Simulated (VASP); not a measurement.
# Band structure of MoSe₂, by element

MoSe₂ in the hexagonal space group P6₃/mmc; a = 3.265 Å and c = 13.769 Å. Computed with TB-mBJ in VASP (8 × 8 × 2 k-points). The size of the dots shows how much of each state lies on each element, as shares of the weight projected on atoms.

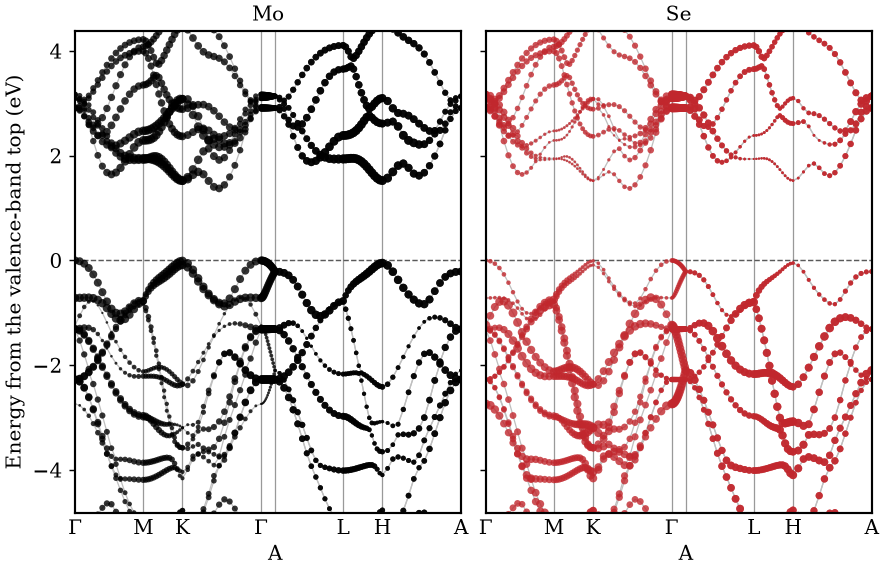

At the valence-band top, at Γ, 75 % of the weight lies on Mo and 25 % on Se. At the conduction-band bottom, between K and Γ (about 47 % of the way from K), 71 % of the weight lies on Mo and 29 % on Se. On the lines shown, the highest filled state is at Γ, the lowest empty one between K and Γ (about 47 % of the way from K). The gap between them is 1.38 eV and indirect; the smallest vertical gap is 1.53 eV, at K. Another maximum, at K, lies only 8 meV lower. The run leaves out spin–orbit coupling, which splits some of these bands by up to a few tenths of an eV.

Cost of the run (VASP, SCF and bands, TB-mBJ, MoSe2, 6 atoms, k-mesh 8×8×2, cutoff 400 eV): 4.5 min of wall time on 4 MPI ranks of Intel Xeon Platinum 8375C at 2.90GHz (Ice Lake), shared host.
